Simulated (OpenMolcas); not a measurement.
Run report: Ni⁴⁺, multiconfigurational calculation

- system: Ni⁴⁺, among 6 point charges of −0.65 e at 2.07 Å, octahedron (Oh), whose field is part of the energies.
- method: state-averaged SS-CASPT2, IPEA shift 0.25, imaginary shift 0.1 hartree, closed shells 3s 3p correlated, active space 6 electrons in the shell 3d, basis ANO-RCC-VDZP, DKH2 scalar Hamiltonian, spin-orbit coupling by RASSI with atomic mean-field integrals (OpenMolcas)

**Input file**
```
&GATEWAY
Coord
1

Ni 0.0 0.0 0.0
Basis=ANO-RCC-VDZP
Group=XYZ
NoMove
AngMom=0.0 0.0 0.0
AMFI
XField
3 Angstrom 0
2.070000 0.000000 0.000000 -0.650000
0.000000 2.070000 0.000000 -0.650000
0.000000 0.000000 2.070000 -0.650000
&SEWARD
&RASSCF
FileOrb=start.orb
Symmetry=1
Spin=5
nActEl=6 0 0
Inactive=3 6
Ras2=5 0
CIRoot=5 5 1
SDav=5
CIMx=300
Iter=120 100
PrWF=0.3
OrbListing=Nothing
MaxOrb=0
>>> COPY $Project.JobIph JOB001
&RASSCF
FileOrb=start.orb
Symmetry=1
Spin=3
nActEl=6 0 0
Inactive=3 6
Ras2=5 0
CIRoot=45 45 1
SDav=45
CIMx=300
Iter=120 100
PrWF=0.3
OrbListing=Nothing
MaxOrb=0
>>> COPY $Project.JobIph JOB002
&RASSCF
FileOrb=start.orb
Symmetry=1
Spin=1
nActEl=6 0 0
Inactive=3 6
Ras2=5 0
CIRoot=50 50 1
SDav=50
CIMx=300
Iter=120 100
PrWF=0.3
OrbListing=Nothing
MaxOrb=0
>>> COPY $Project.JobIph JOB003
&RASSI
NrOfJobIphs=3 5 45 50
1 2 3 4 5
1 2 3 4 5 6 7 8 9 10 11 12 13 14 15 16 17 18 19 20 21 22 23 24 25 26 27
28 29 30 31 32 33 34 35 36 37 38 39 40 41 42 43 44 45
1 2 3 4 5 6 7 8 9 10 11 12 13 14 15 16 17 18 19 20 21 22 23 24 25 26 27
28 29 30 31 32 33 34 35 36 37 38 39 40 41 42 43 44 45 46 47 48 49 50
IphNames
JOB001
JOB002
JOB003
EJob
SpinOrbit
DIPRint=1.0
SOCoupling=1000.0
Subsets=2
Property=9
'ANGMOM' 1 'ANGMOM' 2 'ANGMOM' 3 'MLTPL  1' 1 'MLTPL  1' 2 'MLTPL  1' 3
'AMFI' 1 'AMFI' 2 'AMFI' 3
SOProperty=3
'ANGMOM' 1 'ANGMOM' 2 'ANGMOM' 3
>>> COPY JOB001 $Project.JobIph
&CASPT2
Multistate=5 1 2 3 4 5
NoMult
Frozen=2 3
IPEA=0.25
Imaginary=0.1
MaxIter=60
WThr=0.0 0.3 0.05
PrWF=0.5
NoMix
>>> COPY JOB002 $Project.JobIph
&CASPT2
Multistate=45 1 2 3 4 5 6 7 8 9 10 11 12 13 14 15 16 17 18 19 20 21 22
23 24 25 26 27 28 29 30 31 32 33 34 35 36 37 38 39 40 41 42 43 44 45
NoMult
Frozen=2 3
IPEA=0.25
Imaginary=0.1
MaxIter=60
WThr=0.0 0.3 0.05
PrWF=0.5
NoMix
>>> COPY JOB003 $Project.JobIph
&CASPT2
Multistate=50 1 2 3 4 5 6 7 8 9 10 11 12 13 14 15 16 17 18 19 20 21 22
23 24 25 26 27 28 29 30 31 32 33 34 35 36 37 38 39 40 41 42 43 44 45 46
47 48 49 50
NoMult
Frozen=2 3
IPEA=0.25
Imaginary=0.1
MaxIter=60
WThr=0.0 0.3 0.05
PrWF=0.5
NoMix
```

The file start.orb holds starting orbitals from an earlier step. A driver script formed the levels outside the program, from RASSI's spin-orbit matrix and the CASPT2 energies (for multi-state variants, the effective Hamiltonian), averaged over the components of each term or state. The log and the time are those of the CASPT2 step.

Hardware: 1 CPU thread, shared host.

Run as:
```bash
OMP_NUM_THREADS=1 MOLCAS_MEM=1689 MOLCAS_PROJECT=a pymolcas a.inp > a.log  # once for each step of the input, in one work folder
```

**The program's output (extracts)**
```
--- CASPT2 ---
Orbital specifications:
      -----------------------

      Symmetry species                           1   2
                                                ag  au
      Frozen orbitals                            2   3
      Inactive orbitals                          1   3
      Active orbitals                            5   0
      Secondary orbitals                         7  13
      Deleted orbitals                           0   0
      Number of basis functions                 15  19
Type of calculation                        SS-CASPT2
      Fock operator                              state-specific
      IPEA shift                                 0.25
      Real shift                                 0.00
      Imaginary shift                            0.10
      The input orbitals will be transformed to quasi-canonical
Reference energy:       -1518.9907314296
      E2 (Non-variational):      -0.2939196996
      Shift correction:          -0.0000508784
      E2 (Variational):          -0.2939705780
      Total energy:           -1519.2847020076
      Residual norm:              0.0000004355
      Reference weight:           0.96531
      Contributions to the CASPT2 correlation energy
      Active & Virtual Only:         -0.0840740095
      One Inactive Excited:          -0.1466170908
      Two Inactive Excited:          -0.0632285994
Reference energy:       -1518.9907314296
      E2 (Non-variational):      -0.2939196105
      Shift correction:          -0.0000508761
      E2 (Variational):          -0.2939704866
      Total energy:           -1519.2847019162
      Residual norm:              0.0000004353
      Reference weight:           0.96531
      Contributions to the CASPT2 correlation energy
      Active & Virtual Only:         -0.0840738749
      One Inactive Excited:          -0.1466171294
      Two Inactive Excited:          -0.0632286062
::    CASPT2 Root  1     Total energy:  -1519.28470201
::    CASPT2 Root  2     Total energy:  -1519.28470192
::    CASPT2 Root  3     Total energy:  -1519.28470193
::    CASPT2 Root  4     Total energy:  -1519.28132315
::    CASPT2 Root  5     Total energy:  -1519.28132111
--- CASPT2 ---
Orbital specifications:
      -----------------------

      Symmetry species                           1   2
                                                ag  au
      Frozen orbitals                            2   3
      Inactive orbitals                          1   3
      Active orbitals                            5   0
      Secondary orbitals                         7  13
      Deleted orbitals                           0   0
      Number of basis functions                 15  19
Type of calculation                        SS-CASPT2
      Fock operator                              state-specific
      IPEA shift                                 0.25
      Real shift                                 0.00
      Imaginary shift                            0.10
      The input orbitals will be transformed to quasi-canonical
Reference energy:       -1518.8587846165
      E2 (Non-variational):      -0.2973335286
      Shift correction:          -0.0000504432
      E2 (Variational):          -0.2973839718
      Total energy:           -1519.1561685883
      Residual norm:              0.0000001306
      Reference weight:           0.96500
      Contributions to the CASPT2 correlation energy
      Active & Virtual Only:         -0.0829010075
      One Inactive Excited:          -0.1575220105
      Two Inactive Excited:          -0.0569105106
Reference energy:       -1518.8587846165
      E2 (Non-variational):      -0.2972967313
      Shift correction:          -0.0000504156
      E2 (Variational):          -0.2973471469
      Total energy:           -1519.1561317635
      Residual norm:              0.0000001306
      Reference weight:           0.96501
      Contributions to the CASPT2 correlation energy
      Active & Virtual Only:         -0.0829038594
      One Inactive Excited:          -0.1574836824
      Two Inactive Excited:          -0.0569091896
::    CASPT2 Root  1     Total energy:  -1519.15616859
::    CASPT2 Root  2     Total energy:  -1519.15613176
::    CASPT2 Root  3     Total energy:  -1519.15614701
::    CASPT2 Root  4     Total energy:  -1519.15535715
::    CASPT2 Root  5     Total energy:  -1519.15532503
::    CASPT2 Root  6     Total energy:  -1519.15532488
::    CASPT2 Root  7     Total energy:  -1519.15363972
::    CASPT2 Root  8     Total energy:  -1519.15383772
::    CASPT2 Root  9     Total energy:  -1519.15402612
::    CASPT2 Root 10     Total energy:  -1519.15405353
::    CASPT2 Root 11     Total energy:  -1519.15407959
::    CASPT2 Root 12     Total energy:  -1519.16001033
::    CASPT2 Root 13     Total energy:  -1519.16004998
::    CASPT2 Root 14     Total energy:  -1519.16005651
::    CASPT2 Root 15     Total energy:  -1519.14708259
::    CASPT2 Root 16     Total energy:  -1519.14734583
::    CASPT2 Root 17     Total energy:  -1519.14742514
::    CASPT2 Root 18     Total energy:  -1519.14724073
::    CASPT2 Root 19     Total energy:  -1519.14710432
::    CASPT2 Root 20     Total energy:  -1519.14734283
::    CASPT2 Root 21     Total energy:  -1519.14606952
::    CASPT2 Root 22     Total energy:  -1519.12724888
::    CASPT2 Root 23     Total energy:  -1519.12724642
::    CASPT2 Root 24     Total energy:  -1519.12725865
::    CASPT2 Root 25     Total energy:  -1519.12536545
::    CASPT2 Root 26     Total energy:  -1519.12514076
::    CASPT2 Root 27     Total energy:  -1519.12437359
::    CASPT2 Root 28     Total energy:  -1519.12444108
::    CASPT2 Root 29     Total energy:  -1519.12444930
::    CASPT2 Root 30     Total energy:  -1519.12396714
--- CASPT2 ---
Orbital specifications:
      -----------------------

      Symmetry species                           1   2
                                                ag  au
      Frozen orbitals                            2   3
      Inactive orbitals                          1   3
      Active orbitals                            5   0
      Secondary orbitals                         7  13
      Deleted orbitals                           0   0
      Number of basis functions                 15  19
Type of calculation                        SS-CASPT2
      Fock operator                              state-specific
      IPEA shift                                 0.25
      Real shift                                 0.00
      Imaginary shift                            0.10
      The input orbitals will be transformed to quasi-canonical
Reference energy:       -1518.7938979881
      E2 (Non-variational):      -0.2957226322
      Shift correction:          -0.0000489390
      E2 (Variational):          -0.2957715712
      Total energy:           -1519.0896695593
      Residual norm:              0.0000001175
      Reference weight:           0.96561
      Contributions to the CASPT2 correlation energy
      Active & Virtual Only:         -0.0813634771
      One Inactive Excited:          -0.1599456321
      Two Inactive Excited:          -0.0544135231
Reference energy:       -1518.7931204271
      E2 (Non-variational):      -0.2971842589
      Shift correction:          -0.0000501965
      E2 (Variational):          -0.2972344553
      Total energy:           -1519.0903548824
      Residual norm:              0.0000001222
      Reference weight:           0.96516
      Contributions to the CASPT2 correlation energy
      Active & Virtual Only:         -0.0818603067
      One Inactive Excited:          -0.1612275379
      Two Inactive Excited:          -0.0540964142
::    CASPT2 Root  1     Total energy:  -1519.08966956
::    CASPT2 Root  2     Total energy:  -1519.09035488
::    CASPT2 Root  3     Total energy:  -1519.09028280
::    CASPT2 Root  4     Total energy:  -1519.09006511
::    CASPT2 Root  5     Total energy:  -1519.08977891
::    CASPT2 Root  6     Total energy:  -1519.08975947
::    CASPT2 Root  7     Total energy:  -1519.08991153
::    CASPT2 Root  8     Total energy:  -1519.08890950
::    CASPT2 Root  9     Total energy:  -1519.08713157
::    CASPT2 Root 10     Total energy:  -1519.08741357
::    CASPT2 Root 11     Total energy:  -1519.08743570
::    CASPT2 Root 12     Total energy:  -1519.08748216
::    CASPT2 Root 13     Total energy:  -1519.08753041
::    CASPT2 Root 14     Total energy:  -1519.08910952
::    CASPT2 Root 15     Total energy:  -1519.08778516
::    CASPT2 Root 16     Total energy:  -1519.08746476
::    CASPT2 Root 17     Total energy:  -1519.08789680
::    CASPT2 Root 18     Total energy:  -1519.08693621
::    CASPT2 Root 19     Total energy:  -1519.08690433
::    CASPT2 Root 20     Total energy:  -1519.08321496
::    CASPT2 Root 21     Total energy:  -1519.08327809
::    CASPT2 Root 22     Total energy:  -1519.08302617
::    CASPT2 Root 23     Total energy:  -1519.06248990
::    CASPT2 Root 24     Total energy:  -1519.05714265
::    CASPT2 Root 25     Total energy:  -1519.05713473
::    CASPT2 Root 26     Total energy:  -1519.05710879
::    CASPT2 Root 27     Total energy:  -1519.05378906
::    CASPT2 Root 28     Total energy:  -1519.05378713
::    CASPT2 Root 29     Total energy:  -1519.00999066
::    CASPT2 Root 30     Total energy:  -1519.00864012
```

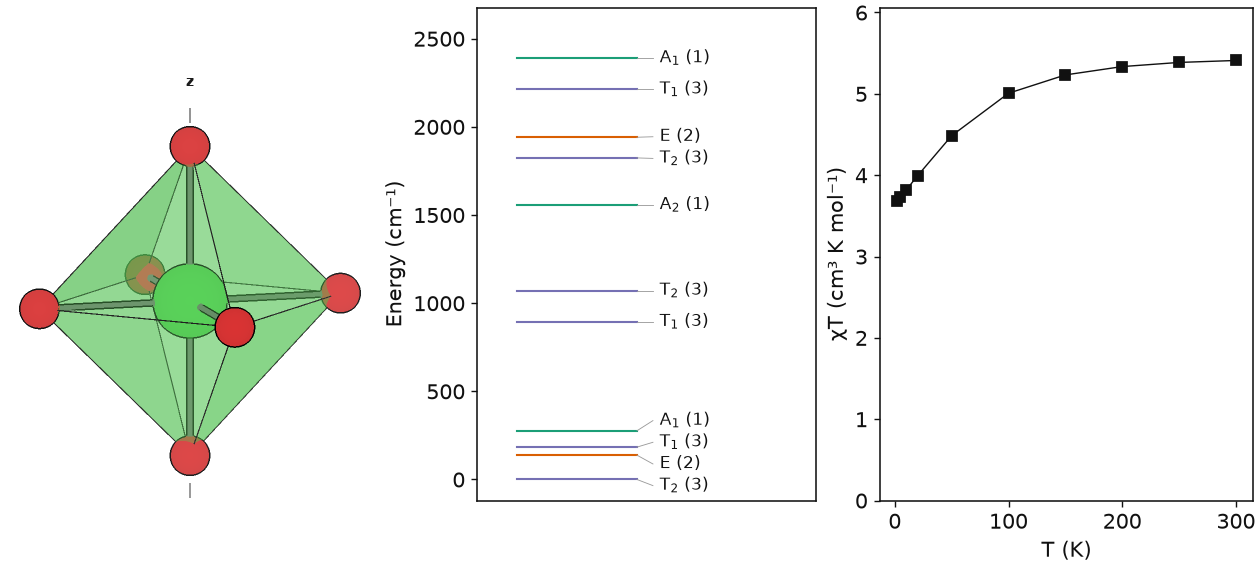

Ni⁴⁺ (3d⁶) among 6 point charges of −0.65 e at 2.07 Å, arranged as: octahedron (Oh), with its levels and susceptibility. Labels give the representation in O, Td, D4 or D3 as the site allows (double group for half-integer spin) where it could be assigned and, in brackets, the degeneracy; spin-free states, where drawn, share the zero of the spin-orbit levels. Powder susceptibility by Van Vleck's formula. The ground level is T₂, 3-fold degenerate, 100 % from states of spin multiplicity 5. The next level lies at 138 cm⁻¹ (E). χT is 3.68 cm³ K mol⁻¹ at 2 K and 5.41 at 300 K, an effective moment of 6.58 μB.

**Key numbers**

- outcome: converged
- energy of the lowest spin-free term: −1519.28470 hartree
- energy of the lowest spin-orbit level: −1519.28865 hartree
- CASPT2 correlation energy: −0.2940 hartree
- largest spread among components of a term: 177.7 cm⁻¹
- lowest reference weight: 0.956
- wall time: 4.8 s

**Notes**

The components of ³T1, which symmetry makes degenerate, are split by 178 cm⁻¹ in CASPT2, and those of 11 more by over 50 cm⁻¹. This is an artefact; the levels of such states rest on averages and are uncertain by about as much. To bear in mind: point charges lack covalency, field too small at true ligand charges; small active space favours high spin, ground spin may be wrong.
